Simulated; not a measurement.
# MoPdRu2 (P-6m2): single point from an input typed as a dict

Aim: a single point from an input typed as a dict, for MoPdRu2 (P-6m2), run from a script.

Computed with the Python package of the program. Level of theory: DFT LDA, plane waves, PAW.

### 1 The system

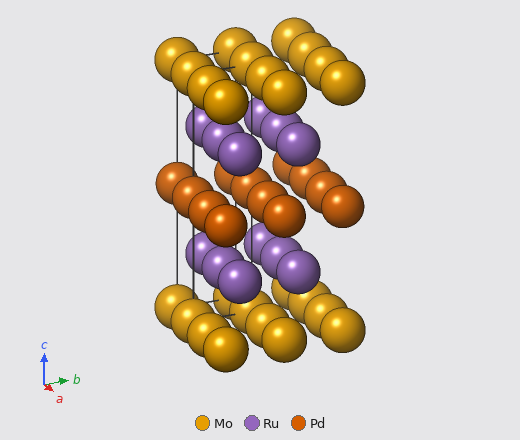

The starting structure, viewed slightly off an axis; molybdenum amber, ruthenium purple, palladium orange. 3×2×1 cells are drawn. Atoms on cell faces are repeated.

No structure file is read: the coordinates are typed or built in the script.

### 2 The script

File deck.py:

```python
"""MoPdRu2 from an input typed as a mapping."""

import dft as az

config = {
    "crystal": {
        "lattice": [[2.773435, 0.0, 0.0], [-1.386717, 2.401865, 0.0], [0.0, 0.0, 8.89466]],
        "atoms": [
            {"symbol": "Mo", "position": [0.0, 0.0, 0.0]},
            {"symbol": "Ru", "position": [0.666667, 0.333333, 0.242151]},
            {"symbol": "Ru", "position": [0.666667, 0.333333, 0.757849]},
            {"symbol": "Pd", "position": [0.0, 0.0, 0.5]},
        ],
    },
    "kpoints": {"mp_grid": {"kspacing": 0.3}},
    "hamiltonian": {"xc": "lda"},
    "scf": {"occupations": {"method": "cold", "width": 0.05}, "n_extra_bands": 4},
    "basis": {"ecutwfc": "500 eV"},
    "output": {"forces": True},
}

planned = az.Session.from_dict(config).plan(threads=1, pin="off")
outcome = planned.execute()
data = outcome.report

print("%-22s %14.5f eV" % ("F = E - TS", data["free_energy_ev"]))
print("%-22s %14.5f eV" % ("E", data["internal_energy_ev"]))
print("%-22s %14.5f eV" % ("Harris-Foulkes", data["harris_foulkes_ev"]))
print("%-22s %14.5f eV" % ("Fermi level", data["fermi_energy_ev"]))

# forces in eV per angstrom
print("forces (eV/A)")
for site, force in zip(outcome.lattice.sites, data["forces_ev_ang"]):
    print(f"  {site.symbol:2s} {force[0]:9.4f} {force[1]:9.4f} {force[2]:9.4f}")
```

### 3 Running it

Started as:

```
python deck.py
```

The program printed:

```text
DeckWarning: the atoms were moved onto the symmetric positions of the space group found under crystal.symmetry.tolerance 1.0e-5 (fractional; no operation is sought that the atoms, as they stand in a round, miss by more than twice it, and no atom is moved by [...]
F = E - TS               -23203.52065 eV
E                        -23203.52192 eV
Harris-Foulkes           -23203.52065 eV
Fermi level                  20.61115 eV
forces (eV/A)
  Mo   -0.0000   -0.0000    0.0000
  Ru    0.0000    0.0000   -0.0853
  Ru    0.0000   -0.0000    0.0853
  Pd    0.0000   -0.0000    0.0000
```

(Warnings from the package without file and line, shortened, repeats left out.)

It took 4.9 s on 1 thread of Arm Neoverse V2, shared host; peak memory 0.39 GiB.

Lines on the test bed's own set-up are left out of the output.

### 4 Size and end state of the run

From the engine's report, whether the script printed it or not:

| item | value |
| --- | --- |
| SCF cycles in all | 8 |
| k-points solved | 24 |
| plane waves | 1461 |
| bands | 36 |
| valence electrons | 64 |
| free energy (eV) | -23203.52065 |
| Fermi level (eV) | 20.611 |
| lowest empty less highest filled level on the mesh, by band count (eV) | -2.307 |

### 5 The same input on the command line

Run from a file, the same calculation prints its log.

File input.yaml:

```yaml
crystal:
  lattice:
    - [2.773435, 0.0, 0.0]
    - [-1.386717, 2.401865, 0.0]
    - [0.0, 0.0, 8.89466]
  atoms:
    - { symbol: Mo, position: [0.0, 0.0, 0.0] }
    - { symbol: Ru, position: [0.666667, 0.333333, 0.242151] }
    - { symbol: Ru, position: [0.666667, 0.333333, 0.757849] }
    - { symbol: Pd, position: [0.0, 0.0, 0.5] }
kpoints:
  mp_grid: { kspacing: 0.3 }
hamiltonian:
  xc: lda
scf:
  occupations: { method: cold, width: 0.05 }
  n_extra_bands: 4
basis:
  ecutwfc: "500 eV"
output:
  forces: true
```

Started as:

```
dft run input.yaml --threads 1 --pin off --max-ram 3072MiB --backend cpu --events-out ev --progress --plain --runs-dir out
```

The program printed, shortened:

```text
Warning: the atoms were moved onto the symmetric positions of the space group found under crystal.symmetry.tolerance 1.0e-5 (fractional; no operation is sought that the atoms, as they stand in a round, miss by more than twice it, and no atom is moved by as much as it), and the run uses [...]
Warning: RAYON_NUM_THREADS=1 ignored (pool sized by the plan → 1); use --threads N
scf.n_extra_bands = 4 over 32 filled bands (N_el = 64.0): the run solves 36 bands
[...]
Pseudopotentials: kind: paw
Pseudopotential: Mo, paw, valence charge 14, recommended cutoff 420 eV (normal), Mo.paw
Pseudopotential: Ru, paw, valence charge 16, recommended cutoff 420 eV (normal), Ru.paw
Pseudopotential: Pd, paw, valence charge 18, recommended cutoff 420 eV (normal), Pd.paw
Functional definition: SPW92
[...]
Crystal: 4 atoms, lattice volume = 59.251 Å³
Basis set: ecut = 500 eV, 1461 PW (Γ)
Bands: 36, of which v1, the nominal top of the filled ones, is band 32 counted from 1 (31 counted from 0)
Symmetry: 12 space group operations
Space group: P-6m2 (ITA 187), of the structure as read, at distance tolerance 3.9e-5 Å
k-points: 24 of 243 (time reversal used)
[...]
SCF iter   1: F=—  HF=-23203.548300 eV  |F-HF|=—  |Δ(HF+E_count)|=         —  Δρ=1.77e-2  dr2=4.81e-1  ethr=1.77e-3  ⟨swp⟩=5.3  Hψ=2951  notcnv=0
[...]
SCF iter   8: F=-23203.520648 eV  HF=-23203.520648 eV  |F-HF|=5.11e-9  |Δ(HF+E_count)|=   1.19e-8  S|Δr|=    0.00e0  Δρ=1.63e-6  dr2=5.94e-9  ethr=1.56e-10  ⟨swp⟩=3.7  Hψ=2550  notcnv=0
[...]
SCF converged after 8 iterations
Stability not checked: this state was not tested for a lower state beside it, because cold or Methfessel-Paxton smearing, or corrected tetrahedra, fill the levels in a way that the test cannot read (fill_not_monotonic; see scf.lower_state_search)
Free energy (F): -23203.520648 eV
[...]
E sigma→0 (E₀):  -23203.521071 eV
Entropy (-TS):   0.001269 eV (0.317 meV/atom)
Fermi energy:    20.611154 eV
[...]
--- Forces (eV/Å), atoms counted from 1 ---
  atom   1  Mo    -0.00000000    -0.00000000     0.00000000
  atom   2  Ru     0.00000000     0.00000000    -0.08526479
  atom   3  Ru     0.00000000    -0.00000000     0.08526479
  atom   4  Pd     0.00000000    -0.00000000     0.00000000
[...]
```

Run time: 4.6 s. Hardware: 1 thread of Arm Neoverse V2, shared host; peak memory 0.32 GiB.

Script and command line differ by 0.000 meV in the energy.

### 6 Results

```
       quantity                                value
    free energy  -23203.5206 eV (-5800.8802 eV/atom)
gap on the mesh                                 none
  largest force                           0.085 eV/Å
```

In words: The mesh shows no gap. Forces reach 0.09 eV/Å, so the atoms aren't at rest. Under cold or Methfessel-Paxton smearing the entropy term is a generalised one and can be negative. For a metal this k-point mesh is coarse: on a finer one energies can move by several to tens of meV an atom and pressures by half a GPa or more, differences at one mesh by less. The zero of the levels is a convention of the potentials, so an absolute Fermi energy is no work function. This cell is a computed structure, which may not be the phase found in nature.
